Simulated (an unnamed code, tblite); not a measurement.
**The cluster HgF3−: which spin state is lowest**

Is the singlet the ground state of the cluster HgF3−? Other spin states are computed and compared level by level.

The runs use the unnamed code, Gaussian basis; as each input shows.

The runs, in order: triplet, relaxed (GFN1-xTB, GFN2-xTB, PBE0-D4/def2-TZVPD, PBE-D4/def2-TZVPD, r2SCAN-D4/def2-TZVPD, B3LYP-D4/def2-TZVPD, PBE-QIDH/def2-TZVPD, r2SCANh-D4/def2-TZVPD, HSE06-D4/def2-TZVPD, LDA/def2-TZVPD, MP2/def2-TZVPD, RPA/def2-TZVPD); quintet, relaxed (GFN1-xTB, PBE0-D4/def2-TZVPD, PBE-D4/def2-TZVPD, r2SCAN-D4/def2-TZVPD, B3LYP-D4/def2-TZVPD, PBE-QIDH/def2-TZVPD, r2SCANh-D4/def2-TZVPD, HSE06-D4/def2-TZVPD, LDA/def2-TZVPD, MP2/def2-TZVPD, RPA/def2-TZVPD); broken-symmetry singlet, at the geometry of the singlet (PBE0-D4/def2-TZVPD, PBE-D4/def2-TZVPD, r2SCAN-D4/def2-TZVPD); the singlet's energies come from earlier runs.

**1. The structure**

The geometry is that of the singlet, from an earlier relaxation (r2SCAN-D4/def2-TZVPD). At that level it is the lowest of the isomers that a small search found.

4 atoms, charge -1, spin multiplicity 1.

Atoms are counted from 1 here; the program's logs count them from 0.

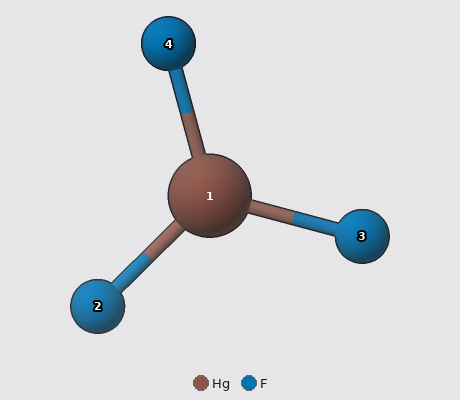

The geometry (mercury brown, fluorine blue); atoms are numbered from 1 in the order of the file.

Hg takes a core potential in the def2 sets. No spin-orbit coupling is included. The ion is computed in the gas phase, without counter-ions or solvent.

**2. Relaxing the triplet**

in.yaml

```yaml
crystal:
  periodic: [false, false, false]
  atoms:
    - {symbol: Hg, position_ang: [-0.003221, -0.001435, 0.000882]}
    - {symbol: F, position_ang: [0.902422, -1.880022, 0.299897]}
    - {symbol: F, position_ang: [-2.076395, 0.237218, 0.282870]}
    - {symbol: F, position_ang: [1.177194, 1.644239, -0.583659]}
basis:
  gaussian: {orbitals: def2-TZVPD}
total_charge: -1
magnetization: {spin_polarized: true, initial_magnetization: 2}
hamiltonian: {xc: r2scan, dispersion: d4}
scf: {lower_state_search: "off"}
output: {orbitals: {seedname: orbitals}}
relax: {f_tol: 0.02, max_steps: 100}
```

Launch:

```bash
> dft run in.yaml --threads 2 --pin off --events-out ev --progress --plain --max-ram 4352MiB
```

Log:

```text
Functional definition: r2SCAN
  name "r2SCAN"
  cite "Furness, Kaplan, Ning, Perdew & Sun, J. Phys. Chem. Lett. 11, 8208 (2020) doi:10.1021/acs.jpclett.0c02405"
  cite "Furness, Kaplan, Ning, Perdew & Sun, J. Phys. Chem. Lett. 11, 9248 (2020) doi:10.1021/acs.jpclett.0c03077"
  parent r2scan
  parameter k0 = 0.174
  parameter k1 = 0.065
  parameter a1 = 4.9479
  exchange = r2scan_x(k0 = k0, k1 = k1, a1 = a1)
  correlation = r2scan_c
these checks for a lower state are left out or cut short: stability, starts, cluster_reference, orbital_swaps, neighbouring_geometries, increment
981 factors; their error is unknown
mean field evaluation 1: about -12326.2889 eV, gradient 2.1e1 eV
mean field evaluation 2: about -12320.6940 eV, gradient 4.4e1 eV
mean field evaluation 4: about -12328.0683 eV, gradient 6.5e0 eV
mean field evaluation 8: about -12328.2068 eV, gradient 7.0e-1 eV
mean field evaluation 16: about -12328.2033 eV, gradient 2.0e-3 eV
mean field evaluation 32: about -12328.2033 eV, gradient 2.2e-6 eV
mean field -12328.20331700 eV, -453.0531155435 hartree, gradient 3.1e-6 eV, S^2 2.006461; 0 other end points of the search recorded, 0 dependent functions left out
the calculation of the forces begins
reference -12328.20334125 eV, -453.0531164346 hartree; 25, 23 occupied and 141, 143 virtual orbitals, 981 factors
relax step   1: F+E_penalty+E_count = -12328.21811833 eV  Δ(F+E_penalty+E_count) = +0.000e0 eV  max|allowed force component| = 1.242e0 eV/Å  Δτ_max = 0.0000 Å  (63 SCF iters, accepted)
these checks for a lower state are left out or cut short: stability, starts, cluster_reference, orbital_swaps, neighbouring_geometries, increment
981 factors; their error is unknown
mean field -12328.49861794 eV, -453.0639676530 hartree, gradient 2.7e-6 eV, S^2 2.007686; 0 other end points of the search recorded, 0 dependent functions left out
the calculation of the forces begins
reference -12328.49864360 eV, -453.0639685960 hartree; 25, 23 occupied and 141, 143 virtual orbitals, 981 factors
relax step   2: F+E_penalty+E_count = -12328.51305332 eV  Δ(F+E_penalty+E_count) = -2.949e-1 eV  max|allowed force component| = 3.347e-1 eV/Å  Δτ_max = 0.1998 Å  (42 SCF iters, accepted)
these checks for a lower state are left out or cut short: stability, starts, cluster_reference, orbital_swaps, neighbouring_geometries, increment
981 factors; their error is unknown
mean field -12328.57148076 eV, -453.0666453120 hartree, gradient 2.9e-6 eV, S^2 2.008680; 0 other end points of the search recorded, 0 dependent functions left out
the calculation of the forces begins
reference -12328.57150697 eV, -453.0666462754 hartree; 25, 23 occupied and 141, 143 virtual orbitals, 981 factors
relax step   3: F+E_penalty+E_count = -12328.58579348 eV  Δ(F+E_penalty+E_count) = -7.274e-2 eV  max|allowed force component| = 1.353e-1 eV/Å  Δτ_max = 0.1950 Å  (42 SCF iters, accepted)
these checks for a lower state are left out or cut short: stability, starts, cluster_reference, orbital_swaps, neighbouring_geometries, increment
981 factors; their error is unknown
mean field evaluation 64: about -12328.6149 eV, gradient 1.8e-4 eV
mean field -12328.61488248 eV, -453.0682402958 hartree, gradient 1.9e-6 eV, S^2 2.010036; 0 other end points of the search recorded, 0 dependent functions left out
the calculation of the forces begins
reference -12328.61490914 eV, -453.0682412754 hartree; 25, 23 occupied and 141, 143 virtual orbitals, 981 factors
relax step   4: F+E_penalty+E_count = -12328.62924351 eV  Δ(F+E_penalty+E_count) = -4.345e-2 eV  max|allowed force component| = 2.934e-1 eV/Å  Δτ_max = 0.1963 Å  (42 SCF iters, accepted)
these checks for a lower state are left out or cut short: stability, starts, cluster_reference, orbital_swaps, neighbouring_geometries, increment
981 factors; their error is unknown
mean field -12328.66152204 eV, -453.0699542679 hartree, gradient 2.8e-6 eV, S^2 2.011021; 0 other end points of the search recorded, 0 dependent functions left out
the calculation of the forces begins
reference -12328.66154901 eV, -453.0699552593 hartree; 25, 23 occupied and 141, 143 virtual orbitals, 981 factors
relax step   5: F+E_penalty+E_count = -12328.67604576 eV  Δ(F+E_penalty+E_count) = -4.680e-2 eV  max|allowed force component| = 3.104e-1 eV/Å  Δτ_max = 0.1942 Å  (46 SCF iters, accepted)
these checks for a lower state are left out or cut short: stability, starts, cluster_reference, orbital_swaps, neighbouring_geometries, increment
981 factors; their error is unknown
mean field -12328.68974409 eV, -453.0709914091 hartree, gradient 3.4e-6 eV, S^2 2.011289; 0 other end points of the search recorded, 0 dependent functions left out
the calculation of the forces begins
reference -12328.68977096 eV, -453.0709923968 hartree; 25, 23 occupied and 141, 143 virtual orbitals, 981 factors
relax step   6: F+E_penalty+E_count = -12328.70447565 eV  Δ(F+E_penalty+E_count) = -2.843e-2 eV  max|allowed force component| = 3.202e-1 eV/Å  Δτ_max = 0.1925 Å  (42 SCF iters, accepted)
these checks for a lower state are left out or cut short: stability, starts, cluster_reference, orbital_swaps, neighbouring_geometries, increment
981 factors; their error is unknown
mean field evaluation 96: about -12328.7097 eV, gradient 1.5e-6 eV
mean field -12328.70971497 eV, -453.0717253254 hartree, gradient 1.5e-6 eV, S^2 2.010755; 0 other end points of the search recorded, 0 dependent functions left out
the calculation of the forces begins
reference -12328.70974168 eV, -453.0717263071 hartree; 25, 23 occupied and 141, 143 virtual orbitals, 981 factors
relax step   7: F+E_penalty+E_count = -12328.72449586 eV  Δ(F+E_penalty+E_count) = -2.002e-2 eV  max|allowed force component| = 1.482e-1 eV/Å  Δτ_max = 0.0431 Å  (32 SCF iters, accepted)
these checks for a lower state are left out or cut short: stability, starts, cluster_reference, orbital_swaps, neighbouring_geometries, increment
981 factors; their error is unknown
mean field -12328.71324866 eV, -453.0718551864 hartree, gradient 3.4e-6 eV, S^2 2.010466; 0 other end points of the search recorded, 0 dependent functions left out
the calculation of the forces begins
reference -12328.71327526 eV, -453.0718561639 hartree; 25, 23 occupied and 141, 143 virtual orbitals, 981 factors
relax step   8: F+E_penalty+E_count = -12328.72808590 eV  Δ(F+E_penalty+E_count) = -3.590e-3 eV  max|allowed force component| = 2.004e-2 eV/Å  Δτ_max = 0.0288 Å  (27 SCF iters, accepted)
these checks for a lower state are left out or cut short: stability, starts, cluster_reference, orbital_swaps, neighbouring_geometries, increment
981 factors; their error is unknown
mean field -12328.71332682 eV, -453.0718580586 hartree, gradient 2.3e-6 eV, S^2 2.010497; 0 other end points of the search recorded, 0 dependent functions left out
the calculation of the forces begins
reference -12328.71335344 eV, -453.0718590367 hartree; 25, 23 occupied and 141, 143 virtual orbitals, 981 factors
relax step   9: F+E_penalty+E_count = -12328.72815475 eV  Δ(F+E_penalty+E_count) = -6.885e-5 eV  max|allowed force component| = 4.382e-3 eV/Å  Δτ_max = 0.0067 Å  (30 SCF iters, accepted)
these checks for a lower state are left out or cut short: stability, starts, cluster_reference, orbital_swaps, neighbouring_geometries, increment
981 factors; their error is unknown
mean field -12328.71347577 eV, -453.0718635323 hartree, gradient 3.2e-6 eV, S^2 2.010511; 0 other end points of the search recorded, 0 dependent functions left out
the calculation of the forces begins
reference -12328.71350239 eV, -453.0718645108 hartree; 25, 23 occupied and 141, 143 virtual orbitals, 981 factors
relax step  10: F+E_penalty+E_count = -12328.72830343 eV  Δ(F+E_penalty+E_count) = -1.487e-4 eV  max|allowed force component| = 6.514e-3 eV/Å  Δτ_max = 0.0325 Å  (27 SCF iters, accepted)
these checks for a lower state are left out or cut short: stability, starts, cluster_reference, orbital_swaps, neighbouring_geometries, increment
981 factors; their error is unknown
mean field -12328.71392076 eV, -453.0718798854 hartree, gradient 3.3e-6 eV, S^2 2.010546; 0 other end points of the search recorded, 0 dependent functions left out
the calculation of the forces begins
reference -12328.71394742 eV, -453.0718808653 hartree; 25, 23 occupied and 141, 143 virtual orbitals, 981 factors
relax step  11: F+E_penalty+E_count = -12328.72874879 eV  Δ(F+E_penalty+E_count) = -4.454e-4 eV  max|allowed force component| = 1.404e-2 eV/Å  Δτ_max = 0.0332 Å  (27 SCF iters, accepted)
these checks for a lower state are left out or cut short: stability, starts, cluster_reference, orbital_swaps, neighbouring_geometries, increment
981 factors; their error is unknown
mean field evaluation 128: about -12328.7141 eV, gradient 3.5e-5 eV
mean field -12328.71411799 eV, -453.0718871337 hartree, gradient 2.9e-6 eV, S^2 2.010522; 0 other end points of the search recorded, 0 dependent functions left out
the calculation of the forces begins
reference -12328.71414466 eV, -453.0718881136 hartree; 25, 23 occupied and 141, 143 virtual orbitals, 981 factors
relax step  12: F+E_penalty+E_count = -12328.72895036 eV  Δ(F+E_penalty+E_count) = -2.016e-4 eV  max|allowed force component| = 1.284e-2 eV/Å  Δτ_max = 0.0081 Å  (27 SCF iters, accepted)
these checks for a lower state are left out or cut short: stability, starts, cluster_reference, orbital_swaps, neighbouring_geometries, increment
981 factors; their error is unknown
mean field -12328.71787402 eV, -453.0720251652 hartree, gradient 2.1e-6 eV, S^2 2.010536; 0 other end points of the search recorded, 0 dependent functions left out
the calculation of the forces begins
reference -12328.71790089 eV, -453.0720261526 hartree; 25, 23 occupied and 141, 143 virtual orbitals, 981 factors
relax step  13: F+E_penalty+E_count = -12328.73273895 eV  Δ(F+E_penalty+E_count) = -3.789e-3 eV  max|allowed force component| = 4.700e-2 eV/Å  Δτ_max = 0.1128 Å  (31 SCF iters, accepted)
these checks for a lower state are left out or cut short: stability, starts, cluster_reference, orbital_swaps, neighbouring_geometries, increment
981 factors; their error is unknown
mean field -12328.71930375 eV, -453.0720777066 hartree, gradient 2.6e-6 eV, S^2 2.011029; 0 other end points of the search recorded, 0 dependent functions left out
the calculation of the forces begins
reference -12328.71933115 eV, -453.0720787138 hartree; 25, 23 occupied and 141, 143 virtual orbitals, 981 factors
relax step  14: F+E_penalty+E_count = -12328.73422101 eV  Δ(F+E_penalty+E_count) = -1.482e-3 eV  max|allowed force component| = 1.129e-1 eV/Å  Δτ_max = 0.1964 Å  (35 SCF iters, accepted)
these checks for a lower state are left out or cut short: stability, starts, cluster_reference, orbital_swaps, neighbouring_geometries, increment
981 factors; their error is unknown
mean field -12328.72021881 eV, -453.0721113347 hartree, gradient 2.0e-6 eV, S^2 2.010714; 0 other end points of the search recorded, 0 dependent functions left out
the calculation of the forces begins
reference -12328.72024593 eV, -453.0721123313 hartree; 25, 23 occupied and 141, 143 virtual orbitals, 981 factors
relax step  15: F+E_penalty+E_count = -12328.73504912 eV  Δ(F+E_penalty+E_count) = -8.281e-4 eV  max|allowed force component| = 4.688e-2 eV/Å  Δτ_max = 0.1306 Å  (32 SCF iters, accepted)
these checks for a lower state are left out or cut short: stability, starts, cluster_reference, orbital_swaps, neighbouring_geometries, increment
981 factors; their error is unknown
mean field evaluation 160: about -12328.6764 eV, gradient 4.9e0 eV
mean field -12328.72281685 eV, -453.0722068108 hartree, gradient 2.1e-6 eV, S^2 2.010725; 0 other end points of the search recorded, 0 dependent functions left out
the calculation of the forces begins
reference -12328.72284424 eV, -453.0722078173 hartree; 25, 23 occupied and 141, 143 virtual orbitals, 981 factors
relax step  16: F+E_penalty+E_count = -12328.73774755 eV  Δ(F+E_penalty+E_count) = -2.698e-3 eV  max|allowed force component| = 3.316e-2 eV/Å  Δτ_max = 0.1093 Å  (32 SCF iters, accepted)
these checks for a lower state are left out or cut short: stability, starts, cluster_reference, orbital_swaps, neighbouring_geometries, increment
981 factors; their error is unknown
mean field -12328.72325318 eV, -453.0722228456 hartree, gradient 2.8e-6 eV, S^2 2.010797; 0 other end points of the search recorded, 0 dependent functions left out
the calculation of the forces begins
reference -12328.72328055 eV, -453.0722238514 hartree; 25, 23 occupied and 141, 143 virtual orbitals, 981 factors
relax step  17: F+E_penalty+E_count = -12328.73815996 eV  Δ(F+E_penalty+E_count) = -4.124e-4 eV  max|allowed force component| = 5.703e-3 eV/Å  Δτ_max = 0.0152 Å  (28 SCF iters, accepted)
Total energy: -12328.73818733 eV, -453.0727716654 hartree
Atom 0 at    -0.202284    -0.292487     0.458819 Å, force     0.005703     0.003124    -0.002764 eV/Å
Atom 1 at     1.428227    -1.711965    -0.011646 Å, force    -0.001080    -0.002362     0.000876 eV/Å
Atom 2 at    -2.108536     0.725309    -0.013902 Å, force    -0.003442    -0.000285     0.000096 eV/Å
Atom 3 at     0.882593     1.279143    -0.433281 Å, force    -0.001181    -0.000477     0.001792 eV/Å
Dipole moment:    -0.114053    -0.164634     0.361405 e Å
Checks for a lower state left out: stability, starts, cluster_reference, orbital_swaps, neighbouring_geometries, increment
```

Run time: 1.7 min. Hardware: 2 threads of Arm Neoverse V1, shared host.

Relaxation path:

| step | energy from step 1 (eV) | largest force component (eV/Å) |
| --- | --- | --- |
| 1 | 0.0000 | 1.2424 |
| 2 | -0.2949 | 0.3347 |
| 3 | -0.3677 | 0.1353 |
| 4 | -0.4111 | 0.2934 |
| 5 | -0.4579 | 0.3104 |
| 6 | -0.4864 | 0.3202 |
| 7 | -0.5064 | 0.1482 |
| 8 | -0.5100 | 0.0200 |
| 9 | -0.5100 | 0.0044 |
| 10 | -0.5102 | 0.0065 |
| 11 | -0.5106 | 0.0140 |
| 12 | -0.5108 | 0.0128 |
| 13 | -0.5146 | 0.0470 |
| 14 | -0.5161 | 0.1129 |
| 15 | -0.5169 | 0.0469 |
| 16 | -0.5196 | 0.0332 |
| 17 | -0.5200 | 0.0057 |

The force was under the threshold of 0.02 eV/Å already at step 9, but the program went on to step 17.

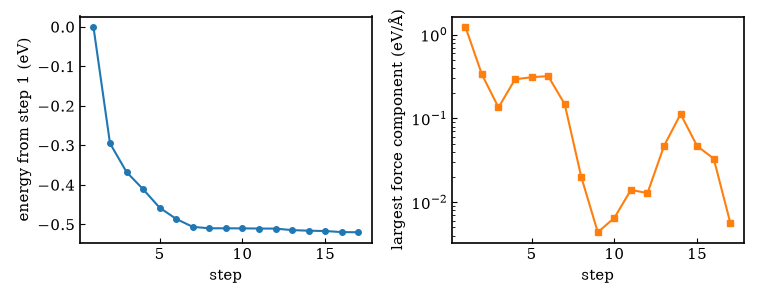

Energy and largest force along the relaxation.

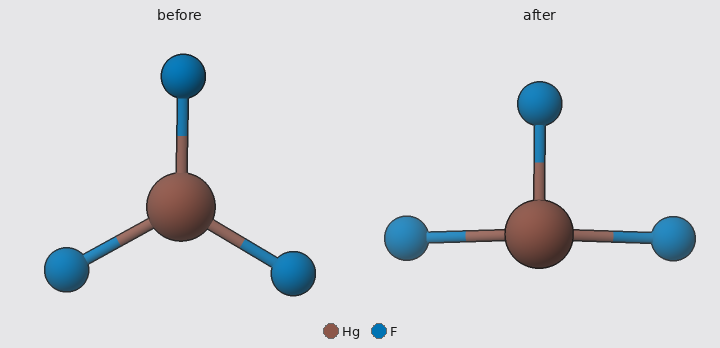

The geometry before (left) and after (right).

Distances of close pairs at the start and the end, largest changes first:

| bond | before (Å) | after (Å) | change (Å) |
| --- | --- | --- | --- |
| Hg1–F3 | 2.106 | 2.212 | +0.106 |
| Hg1–F2 | 2.107 | 2.212 | +0.106 |
| Hg1–F4 | 2.108 | 2.108 | -0.000 |

**3. Triplet, first pass, PBE0-D4/def2-SVP**

start.molden holds the orbitals of an earlier run on this state, given as this run's starting guess.

in.yaml

```yaml
crystal:
  periodic: [false, false, false]
  atoms:
    - {symbol: Hg, position_ang: [-0.202284, -0.292487, 0.458819]}
    - {symbol: F, position_ang: [1.428227, -1.711965, -0.011646]}
    - {symbol: F, position_ang: [-2.108536, 0.725309, -0.013902]}
    - {symbol: F, position_ang: [0.882593, 1.279143, -0.433281]}
basis:
  gaussian: {orbitals: def2-SVP, initial_orbitals: start.molden}
total_charge: -1
magnetization: {spin_polarized: true, initial_magnetization: 2}
hamiltonian: {xc: pbe0, dispersion: d4}
output: {orbitals: {seedname: orbitals}}
```

Launched as before.

Log (excerpt; [...] marks lines left out):

```text
Functional definition: PBE0
  name "PBE0"
  cite "Adamo & Barone, J. Chem. Phys. 110, 6158 (1999) doi:10.1063/1.478522"
  cite "Perdew, Burke & Ernzerhof, Phys. Rev. Lett. 77, 3865 (1996) doi:10.1103/PhysRevLett.77.3865"
  parent pbe
[...]
706 factors; integrals over basis functions are off by at most 4.0e-4 eV
[...]
mean field -12310.45472713 eV, -452.4008668962 hartree, gradient 2.0e-5 eV, S^2 2.012614; 7 other end points of the search recorded, 0 dependent functions left out
reference -12310.45475534 eV, -452.4008679329 hartree; 25, 23 occupied and 49, 51 virtual orbitals, 706 factors
Total energy: -12310.50970478 eV, -452.4028872874 hartree
```

Wall time 4.9 s (2 threads of Arm Neoverse V1, shared host).

From the report: HOMO -0.50 eV, LUMO -0.60 eV (over both spins; with the spin held, an empty level of the minority spin lies below the top filled one); ⟨S²⟩ 2.013 (pure: 2.00).

**4. Triplet, GFN1-xTB**

Tight binding, by tblite at 300 K electronic temperature and without a spin-polarisation term:

```python
tblite.interface.Calculator('GFN1-xTB', numbers, positions, charge=-1, uhf=2).singlepoint()
```

Energy -447.4185 eV.

**5. Triplet, GFN2-xTB**

Tight binding, by tblite at 300 K electronic temperature and without a spin-polarisation term:

```python
tblite.interface.Calculator('GFN2-xTB', numbers, positions, charge=-1, uhf=2).singlepoint()
```

Energy -412.9161 eV.

**6. Triplet, PBE0-D4/def2-TZVPD**

in.yaml: that of step 3 with these lines changed.

```diff
@@ -8,3 +8,3 @@
 basis:
-  gaussian: {orbitals: def2-SVP, initial_orbitals: start.molden}
+  gaussian: {orbitals: def2-TZVPD, initial_orbitals: start.molden}
 total_charge: -1
@@ -12,2 +12,3 @@
 hamiltonian: {xc: pbe0, dispersion: d4}
+scf: {omitted_lower_state_checks: [starts]}
 output: {orbitals: {seedname: orbitals}}
```

Launched as before.

Log (excerpt; [...] marks lines left out):

```text
Functional definition: PBE0
  name "PBE0"
  cite "Adamo & Barone, J. Chem. Phys. 110, 6158 (1999) doi:10.1063/1.478522"
  cite "Perdew, Burke & Ernzerhof, Phys. Rev. Lett. 77, 3865 (1996) doi:10.1103/PhysRevLett.77.3865"
  parent pbe
[...]
1042 factors; their error is unknown
[...]
mean field -12321.79242853 eV, -452.8175197376 hartree, gradient 2.2e-5 eV, S^2 2.014866; 0 other end points of the search recorded, 0 dependent functions left out
reference -12321.79246695 eV, -452.8175211496 hartree; 25, 23 occupied and 141, 143 virtual orbitals, 1042 factors
Total energy: -12321.84741639 eV, -452.8195405041 hartree
Checks for a lower state left out: starts
```

Run time: 6.5 s. Hardware: 2 threads of Arm Neoverse V1, shared host.

Report: HOMO -1.23 eV, LUMO -1.50 eV (over both spins; with the spin held, an empty level of the minority spin lies below the top filled one); ⟨S²⟩ 2.015 (pure: 2.00).

**7. Triplet, PBE-D4/def2-TZVPD**

in.yaml: that of step 6 with these lines changed.

```diff
@@ -11,3 +11,3 @@
 magnetization: {spin_polarized: true, initial_magnetization: 2}
-hamiltonian: {xc: pbe0, dispersion: d4}
+hamiltonian: {xc: pbe, dispersion: d4}
 scf: {omitted_lower_state_checks: [starts]}
```

Launched as before.

Log (excerpt; [...] marks lines left out):

```text
Functional definition: PBE
  name "PBE"
  cite "Perdew, Burke & Ernzerhof, Phys. Rev. Lett. 77, 3865 (1996) doi:10.1103/PhysRevLett.77.3865"
  parent pbe
[...]
981 factors; their error is unknown
[...]
mean field -12323.80541240 eV, -452.8914955303 hartree, gradient 1.5e-5 eV, S^2 2.004073; 0 other end points of the search recorded, 0 dependent functions left out
reference -12323.80545927 eV, -452.8914972527 hartree; 25, 23 occupied and 141, 143 virtual orbitals, 981 factors
Total energy: -12323.87095113 eV, -452.8939040344 hartree
Checks for a lower state left out: starts
```

It took 4.2 s on 2 threads of Arm Neoverse V1, shared host.

From the report: HOMO -0.20 eV, LUMO -2.23 eV (over both spins; with the spin held, an empty level of the minority spin lies below the top filled one); ⟨S²⟩ 2.004 (pure: 2.00).

**8. Triplet, r2SCAN-D4/def2-TZVPD**

in.yaml: that of step 7 with these lines changed.

```diff
@@ -11,3 +11,3 @@
 magnetization: {spin_polarized: true, initial_magnetization: 2}
-hamiltonian: {xc: pbe, dispersion: d4}
+hamiltonian: {xc: r2scan, dispersion: d4}
 scf: {omitted_lower_state_checks: [starts]}
```

Same command.

Log (excerpt; [...] marks lines left out):

```text
Functional definition: r2SCAN
  name "r2SCAN"
  cite "Furness, Kaplan, Ning, Perdew & Sun, J. Phys. Chem. Lett. 11, 8208 (2020) doi:10.1021/acs.jpclett.0c02405"
  cite "Furness, Kaplan, Ning, Perdew & Sun, J. Phys. Chem. Lett. 11, 9248 (2020) doi:10.1021/acs.jpclett.0c03077"
  parent r2scan
[...]
981 factors; their error is unknown
[...]
mean field -12328.72324719 eV, -453.0722226256 hartree, gradient 4.3e-5 eV, S^2 2.010797; 0 other end points of the search recorded, 0 dependent functions left out
reference -12328.72327454 eV, -453.0722236306 hartree; 25, 23 occupied and 141, 143 virtual orbitals, 981 factors
Total energy: -12328.73818132 eV, -453.0727714446 hartree
Checks for a lower state left out: starts
```

It took 8.5 s on 2 threads of Arm Neoverse V1, shared host.

Report: HOMO -0.50 eV, LUMO -2.14 eV (over both spins; with the spin held, an empty level of the minority spin lies below the top filled one); ⟨S²⟩ 2.011 (pure: 2.00).

(Part 1 of 3 ends here.)
